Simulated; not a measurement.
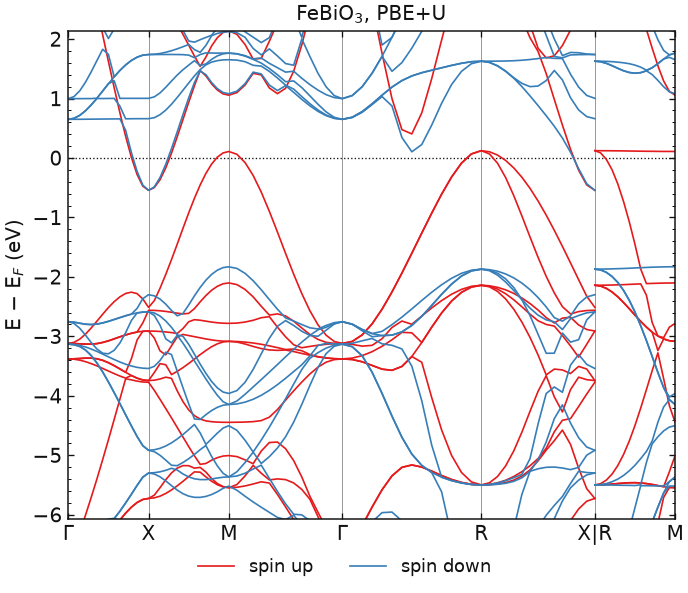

Write a caption that states what the plot shows.

Band structure of FeBiO3, space group Pm-3m, 5 atoms in the cell. DFT PBE+U, scalar-relativistic, plane waves, PAW, Ueff = 5.3 eV on Fe d, spin-polarised, 12×12×12 k mesh, Gaussian smearing of 0.1 eV. Energies are counted from the Fermi level.

A metal: 3 spin-up and 1 spin-down bands cross the Fermi level along this path. Bands cross the Fermi level on every line of the path. At X the nearest levels lie 0.54 eV below and 0.66 eV above the Fermi level.

The run may have settled in a state above the lowest, so this need not be the ground state. The cell is at 14 GPa in this functional. Spin-orbit coupling is left out, which matters for Bi.

Run time: the PBE+U single point behind this (5 atoms in its input) took 3.4 min on one thread of AMD EPYC 7R43 (Zen 3), with a peak memory of 1.6 GiB. The host was shared, so the time is rough. The program was a development build.
